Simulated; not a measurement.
# Grüneisen parameters and expansion of Al (Aluminum, Fm-3m)

Wanted: mode Grüneisen parameters of Aluminum and a free-energy fit over volumes.

Experimental results on record:
- volume expansion coefficient 69 1e-6/K and heat capacity C_P per formula unit 24.2 J/mol/K near room temperature (given in “High-Throughput Prediction of Finite-Temperature Properties using the Quasi-Harmonic Approximation”, 2016, arXiv:1603.06924)

Main program and level: unnamed code; DFT PBEsol, scalar-relativistic, plane waves, PAW.

## Step 1: Set-up

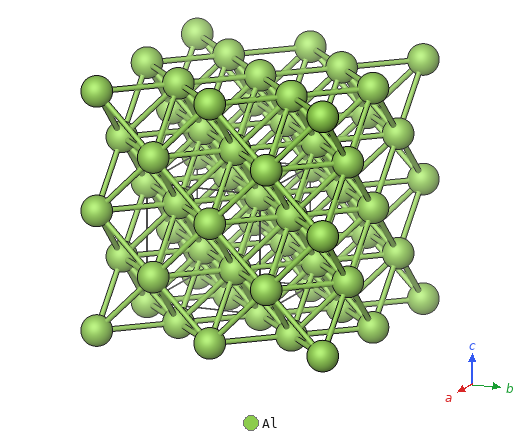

The cell as given, slightly off an axis (aluminium green). 2×2×2 cells are drawn. This picture shows the conventional cell, with its axes. Some periodic images of atoms are drawn too.

## Step 2: A first coarse run

A cheap single point shows whether the cell is a metal or an insulator and how far it is from rest; that sets the k-mesh and the occupations of what follows.

Contents of input.yaml:

```yaml
crystal:
  lattice:
    - [0.0, 2.024805, 2.024805]
    - [2.024805, 0.0, 2.024805]
    - [2.024805, 2.024805, 0.0]
  atoms:
    - { symbol: Al, position: [0.0, 0.0, 0.0] }
kpoints:
  mp_grid: { grid: [8, 8, 8] }
hamiltonian:
  xc: pbesol
scf:
  occupations: { method: gaussian, width: 0.1 }
output:
  forces: true
  stress: true
  eigenvalues: true
```

Run with:

```bash
$ dft run input.yaml --threads 4 --pin off --max-ram 8192MiB --backend cpu --events-out ev --progress --plain --runs-dir out
```

Numbers of over 12 decimals in the logs are rounded to 6 here.

Output:

```text
Engine: dft, aarch64-unknown-linux-gnu
Pseudopotentials: kind: paw
Pseudopotential: Al, paw, valence charge 3, recommended cutoff 420 eV (normal), Al.paw
Functional definition: PBEsol
  exchange = pbesol_x
  correlation = pbesol_c
Crystal: 1 atoms, lattice volume = 16.603 Å³
Basis set: ecut = 420 eV, 331 PW (Γ), exchange–correlation on 40×40×40 points (8 copies of the dense FFT grid, shifted against one another)
Bands: 6, of which v1, the nominal top of the filled ones, is band 2 counted from 1 (1 counted from 0)
Symmetry: 48 space group operations
Space group: Fm-3m (ITA 225), of the structure as read, at distance tolerance 2.6e-5 Å
k-points: 29 of 512
Non-local potential: Al, projectors of the file, l = 0: 2, l = 1: 2, l = 2: 1
PAW form: soft (Blöchl's): semilocal exchange-correlation on the pseudo side does not see the compensation charge
PAW frozen core: Al, regenerated for the run's functional, and the local potential with it (the file was generated under x = pbe(κ = 0.804, μ = 0.219515), c = pbe(β = 0.066725))
PAW one-centre angular grid: Al, 110 points (default); XC on 64 Gauss nodes
Initial density: superposition of atomic densities (neutral atoms: chi_scale 0, normalization atom), corrected by the library's trained network
Initial wavefunctions: pseudopotential atomic-orbital guess
Functional: x = pbesol(κ = 0.804, μ = 0.123457), c = pbesol(β = 0.046)
SCF iter   1: F=—  HF=-524.540966 eV  |F-HF|=—  |Δ(HF+E_count)|=         —  Δρ=9.47e-4  dr2=1.14e-4  ethr=1.77e-3  ⟨swp⟩=4.7  Hψ=1502  notcnv=0
preconditioner: auto → none  [insulator: Δε(μ)=0.450 eV  Ē_g=13.141 eV  σ=0.100 eV  W_gap=0.86  n_scr=0 (ndim 8)  ℏωp=15.8 eV  f_vac=0.000  D(μ)=0.62/eV (n_scr^D=0)  ε∞_Penn≈2.4]
SCF iter   2: F=—  HF=-524.540974 eV  |F-HF|=—  |Δ(HF+E_count)|=   7.87e-6  Δρ=4.33e-4  dr2=2.13e-5  ethr=3.80e-6  ⟨swp⟩=1.5  Hψ=422  notcnv=0
SCF iter   3: F=—  HF=-524.540993 eV  |F-HF|=—  |Δ(HF+E_count)|=   1.86e-5  Δρ=2.57e-5  dr2=7.03e-8  ethr=7.10e-7  ⟨swp⟩=1.0  Hψ=160  notcnv=0
iter 4 did not close the SCF: its close was put off for the readings that it lacked (scf_convergence_deferred on its scf_iter line)
SCF iter   4: F=-524.540993 eV  HF=-524.540993 eV  |F-HF|=8.32e-11  |Δ(HF+E_count)|=   1.56e-8  Δρ=1.12e-6  dr2=1.54e-10  ethr=2.34e-9  ⟨swp⟩=1.3  Hψ=168  notcnv=0
iter 5 did not close the SCF: its close was put off for the readings that it lacked (scf_convergence_deferred on its scf_iter line)
SCF iter   5: F=-524.540993 eV  HF=-524.540993 eV  |F-HF|=3.41e-13  |Δ(HF+E_count)|=  6.07e-11  Δρ=6.99e-8  dr2=6.13e-13  ethr=5.13e-12  ⟨swp⟩=2.2  Hψ=204  notcnv=0
SCF iter   6: F=-524.540993 eV  HF=-524.540993 eV  |F-HF|=0.00e0  |Δ(HF+E_count)|=  4.55e-13  Δρ=3.06e-8  dr2=1.71e-13  ethr=1.00e-12  ⟨swp⟩=2.1  Hψ=608  notcnv=0
SCF 1 converged in 6 iterations: F = -524.540993 eV  dr2 = 1.71e-13
  greatest PAW one-centre occupation: 0.448 electrons in one spin orbital (limit 2), on the Al atom at site 0 (counted from 0), in its partial waves of l = 0
SCF converged after 6 iterations
Free energy (F): -524.540993 eV
Harris-Foulkes:  -524.540993 eV  (|F-HF|=0.00e0)
Internal energy: -524.537865 eV  (E = F + TS)
E sigma→0 (E₀):  -524.539429 eV
Entropy (-TS):   -0.003128 eV (-3.128 meV/atom)
Fermi energy:    7.877429 eV
--- Per-component energies (eV) ---
  E_band       = 10.264627
  E_kinetic    = 22.752203
  E_local      = 9.654611  (includes V_loc(G=0)·N_el)
  E_nonlocal   = 10.340967
  E_hartree    = 0.106846
  E_xc         = -39.352526
  E_vxc        = -29.095000  (∫ρ·V_xc dr)
  E_paw        = -454.696049  (= ΣΔE_a)
  E_vpaw       = -3.601842  (= ΣTr[D̂ρ^β])
  E_aug_tail   = -0.000003  (compensation charges beyond the density's cutoff)
  E_ewald      = -73.363052
  E_core_change = 0.019139  (= ΣΔE_core)
  E_smearing   = -0.003128  (= −TS)
  E_closure    = 0.000000  (closes the sum)
  Σ components = -524.540993   (vs F -524.540993, Δ=0.00e0)
--- Forces (eV/Å), atoms counted from 1 ---
  atom   1  Al     0.00000000     0.00000000    -0.00000000
  max |Σ_I F_I| component: 8.22e-33 eV/Å
--- Stress (GPa, compression-positive) ---
       -1.926065      -0.000000      -0.000000
       -0.000000      -1.926065       0.000000
        0.000000      -0.000000      -1.926065
  P = ⅓ Tr σ = -1.9261 GPa (-19.261 kbar)
--- Band table (eV; the first three rows and the last of 29) ---
  k-point 0: bands = ["-3.2580", "20.3021", "20.3021", "20.3021", "21.8156", "21.8156"]
  k-point 1: bands = ["-2.8358", "16.0738", "19.3850", "19.3850", "22.4472", "23.3145"]
  k-point 2: bands = ["-1.5769", "11.2368", "18.6328", "18.6328", "22.0931", "22.4215"]
  k-point 28: bands = ["6.9877", "6.9877", "7.9847", "8.8918", "23.5034", "23.5034"]
```

Wall time 0.18 s (4 threads of Arm Neoverse V2, shared host); peak memory 0.23 GiB; 0.36 s of CPU time.

The column dr2 measures how far the density is from self-consistency, as an energy; F and HF (Harris–Foulkes) agree once it is small.

Numbers from this step:

* pressure: -1.926 GPa
* volume per atom: 16.60 Å³
* gap on the k-mesh: 0 eV

The start is under -1.9 GPa at this level and looks like a metal on this mesh.

## Step 3: Finding the static equilibrium

Phonons are second derivatives about a minimum, so cell and atoms are relaxed first, inside the symmetry of the start.

input.yaml, the sections that differ from step 2:

```yaml
kpoints:
  mp_grid: { grid: [18, 18, 18] }
relax:
  adjacent_minimum: "off"
  f_tol: 0.005
  max_steps: 80
  cell: { stress_tol: 0.05 }
# crystal, hamiltonian, scf, output: as in step 2
```

Output:

```text
[...]
Crystal: 1 atoms, lattice volume = 16.603 Å³
Basis set: ecut = 420 eV, 331 PW (Γ), exchange–correlation on 40×40×40 points (8 copies of the dense FFT grid, shifted against one another)
Bands: 6, of which v1, the nominal top of the filled ones, is band 2 counted from 1 (1 counted from 0)
Symmetry: 48 space group operations
[...]
k-points: 195 of 5832
[...]
SCF iter   1: F=—  HF=-524.544156 eV  |F-HF|=—  |Δ(HF+E_count)|=         —  Δρ=6.48e-4  dr2=2.64e-5  ethr=1.77e-3  ⟨swp⟩=4.7  Hψ=10047  notcnv=0
[...]
SCF iter   6: F=-524.544188 eV  HF=-524.544188 eV  |F-HF|=1.02e-12  |Δ(HF+E_count)|=  1.11e-11  Δρ=1.44e-7  dr2=3.64e-12  ethr=1.00e-12  ⟨swp⟩=2.1  Hψ=4102  notcnv=0
SCF 1 converged in 6 iterations: F = -524.544188 eV  dr2 = 3.64e-12
[...]
relax step   1: F+E_penalty+E_count = -524.54418785 eV  Δ(F+E_penalty+E_count) = +0.000e0 eV  max|allowed force component| = 0.000e0 eV/Å  Δτ_max = 0.0000 Å  P = -1.956 GPa  Ω = 16.603 Å³  (6 SCF iters, dr2 threshold 1.00e-7 eV, accepted)
Crystal: 1 atoms, lattice volume = 16.126 Å³
[...]
iter 1 solved again at ethr=3.12e-6 eV; its pass at ethr=3.10e-3 eV (dr2=9.36e-5 eV) is discarded
[...]
SCF iter   3: F=-524.546928 eV  HF=-524.546928 eV  |F-HF|=1.77e-9  |Δ(HF+E_count)|=   1.49e-5  Δρ=5.31e-6  dr2=2.82e-9  ethr=3.33e-9  ⟨swp⟩=3.9  Hψ=6163  notcnv=0
SCF 2 converged in 3 iterations: F = -524.546928 eV  dr2 = 2.82e-9
relax step   2: F+E_penalty+E_count = -524.54692766 eV  Δ(F+E_penalty+E_count) = -2.740e-3 eV  max|allowed force component| = 0.000e0 eV/Å  Δτ_max = 0.0000 Å  P = +0.300 GPa  Ω = 16.126 Å³  energy of the carried Pulay correction = +1.910e-4 eV  (3 SCF iters, dr2 threshold 1.00e-7 eV, accepted)
Crystal: 1 atoms, lattice volume = 16.188 Å³
[...]
SCF iter   3: F=-524.546958 eV  HF=-524.546958 eV  |F-HF|=3.17e-11  |Δ(HF+E_count)|=   5.37e-7  Δρ=6.64e-7  dr2=3.56e-11  ethr=3.33e-9  ⟨swp⟩=2.2  Hψ=3373  notcnv=0
SCF 3 converged in 3 iterations: F = -524.546958 eV  dr2 = 3.56e-11
relax step   3: F+E_penalty+E_count = -524.54695782 eV  Δ(F+E_penalty+E_count) = -3.016e-5 eV  max|allowed force component| = 0.000e0 eV/Å  Δτ_max = 0.0000 Å  P = -0.012 GPa  Ω = 16.188 Å³  energy of the carried Pulay correction = +1.659e-4 eV  (3 SCF iters, dr2 threshold 1.00e-7 eV, accepted)
[...]
SCF iter   3: F=-524.546810 eV  HF=-524.546810 eV  |F-HF|=2.27e-12  |Δ(HF+E_count)|=   3.75e-9  Δρ=2.51e-7  dr2=7.06e-12  ethr=1.00e-12  ⟨swp⟩=3.5  Hψ=4647  notcnv=0
SCF 4 converged in 3 iterations: F = -524.546810 eV  dr2 = 7.06e-12
relax step   4: F+E_penalty+E_count = -524.54681039 eV  Δ(F+E_penalty+E_count) = +1.474e-4 eV  max|allowed force component| = 0.000e0 eV/Å  Δτ_max = 0.0000 Å  P = -0.029 GPa  Ω = 16.188 Å³  stress off target by 2.86e-2 GPa  SCF on the basis re-selected at this cell (its energy is not comparable with the rows above)  (3 SCF iters)
basis re-selected at this cell: Δ(F+E_penalty+E_count) = +1.474e-4 eV, ΔP = -0.016 GPa vs the last step (what re-selecting the basis moved, of the pressure what is left beyond the Pulay correction that the steps carried, after the strain that the cell walked since its last selection, with what the two solves' SCF thresholds leave and, on support functions, any second-order correction that the steps lacked; it is no measure of the basis error at this ecutwfc). This SCF's stress stands 2.86e-2 GPa from its target on what of the cell is left free (relax.cell.stress_tol is 5.00e-2 GPa) and its largest allowed force component is 0.00e0 eV/Å (relax.f_tol is 5.00e-3 eV/Å): [rest of the remark cut]
SCF converged after 3 iterations
Free energy (F): -524.546810 eV
[...]
Internal energy: -524.543824 eV  (E = F + TS)
E sigma→0 (E₀):  -524.545317 eV
Entropy (-TS):   -0.002986 eV (-2.986 meV/atom)
Fermi energy:    8.073910 eV
[...]
--- Stress (GPa, compression-positive) ---
       -0.028589       0.000000       0.000000
        0.000000      -0.028589       0.000000
        0.000000       0.000000      -0.028589
  P = ⅓ Tr σ = -0.0286 GPa (-0.286 kbar)
--- Band table (eV; the first three rows and the last of 195) ---
[...]
--- Relaxed structure (3 steps of the walk, 3 accepted, 1 SCFs on fresh bases) ---
  F+E_penalty+E_count = -524.54681039 eV   max|allowed force component| = 0.000e0 eV/Å   (the final SCF, on the basis selected at the relaxed cell)
  cell:  # Å, volume = 16.1878 Å³
    - [0, 2.007794, 2.007794]
    - [2.007794, 0, 2.007794]
    - [2.007794, 2.007794, 0]
  atoms:
    - { symbol: Al, position: [0.0, 0.0, 0.0] }
```

Run time: 1.4 s. Hardware: 4 threads; peak memory 0.29 GiB.

Relaxation path:

```tsv
step	energy less that of the first step (eV)	largest force component (eV/Å)	pressure (GPa)	volume (Å³)
1	0.0000	0.0000	-1.96	16.60
2	-0.0027	0.0000	0.30	16.13
3	-0.0028	0.0000	-0.01	16.19
4*	-0.0026	0.0000	-0.03	16.19
```

Relaxation steps marked * repeat the geometry before them on a plane-wave basis chosen anew for their cell, so energy and pressure can jump there.

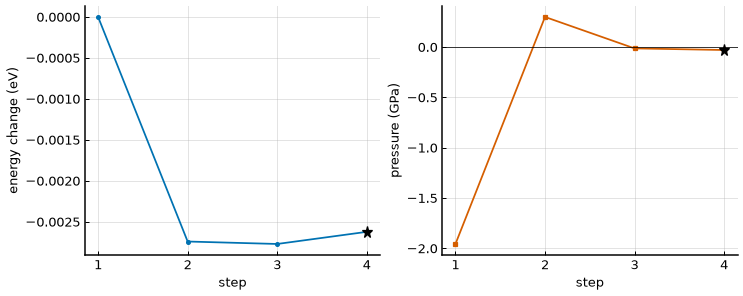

Energy and pressure along the relaxation. Stars mark steps on a basis chosen anew.

```tsv
conventional cell, symmetrised	before	after	change
a (Å)	4.050	4.016	-0.8 %
b (Å)	4.050	4.016	-0.8 %
c (Å)	4.050	4.016	-0.8 %
volume (Å³/atom)	16.60	16.19	-2.5 %
```

The relaxed structure:

```xyz
1
Lattice="0.0000 2.0078 2.0078 2.0078 0.0000 2.0078 2.0078 2.0078 0.0000" Properties=species:S:1:pos:R:3 pbc="T T T"
Al    0.0000    0.0000    0.0000
```

This step gave:

```yaml
pressure: -0.02859 GPa
volume_per_atom: 16.19 Å³
```

The relaxation ends with a pressure of -0.03 GPa.

## Step 4: Relaxing to small residual forces and stress

The relaxation is repeated with tighter thresholds on force and stress, since phonons are sensitive to what is left; a change of mesh or smearing in the input moves the cell too.

Contents of input.yaml:

```yaml
crystal:
  lattice:
    - [0.0, 2.0077938131, 2.0077938131]
    - [2.0077938131, 0.0, 2.0077938131]
    - [2.0077938131, 2.0077938131, 0.0]
  atoms:
    - { symbol: Al, position: [0.0, 0.0, 0.0] }
kpoints:
  mp_grid: { grid: [20, 20, 20] }
hamiltonian:
  xc: pbesol
scf:
  occupations: { method: methfessel_paxton, width: 0.2 }
output:
  forces: true
  stress: true
  eigenvalues: true
relax:
  adjacent_minimum: "off"
  f_tol: 0.001
  max_steps: 60
  cell: { stress_tol: 0.01 }
```

Output:

```text
[...]
Crystal: 1 atoms, lattice volume = 16.188 Å³
Basis set: ecut = 420 eV, 331 PW (Γ), exchange–correlation on 40×40×40 points (8 copies of the dense FFT grid, shifted against one another)
Bands: 6, of which v1, the nominal top of the filled ones, is band 2 counted from 1 (1 counted from 0)
Symmetry: 48 space group operations
[...]
k-points: 256 of 8000
[...]
0.000000       0.007680       0.000000
        0.000000       0.000000       0.007680
  P = ⅓ Tr σ = 0.0077 GPa (0.077 kbar)
--- Band table (eV; the first three rows and the last of 256) ---
[...]
--- Relaxed structure (2 steps of the walk, 2 accepted, 1 SCFs on fresh bases) ---
[...]
cell:  # Å, volume = 16.1662 Å³
    - [0, 2.006900, 2.006900]
    - [2.006900, 0, 2.006900]
    - [2.006900, 2.006900, 0]
  atoms:
    - { symbol: Al, position: [0.0, 0.0, 0.0] }
[key lines of the parts left out:]
SCF converged after 4 iterations
Free energy (F): -524.547776 eV
Fermi energy:    8.144352 eV
```

Run time: 1.3 s. Hardware: 4 threads; peak memory 0.3 GiB; 4.3 s of CPU time.

Little changed from the start: no atom moved by 0.005 Å and no cell edge by 0.1 %.

This step gave:

- pressure: 0.007680 GPa
- volume per atom: 16.17 Å³

The residual pressure is 0.0077 GPa, small enough for phonons.

(Continued in part 2 of 3.)

[Logs are printed without paths, hosts, clocks, repeated set-up lines and the standing remarks that a program may print on its own settings, such as how far it seeks lower states.]

[Hosts, paths, dates, database ids (printed as entryN), source tags and the programs' standing remarks are cut or masked in the printed files.]

[A step with changed settings may run another functional than the one named; its input shows which.]

[Of the runs on displaced cells, only some may be shown.]
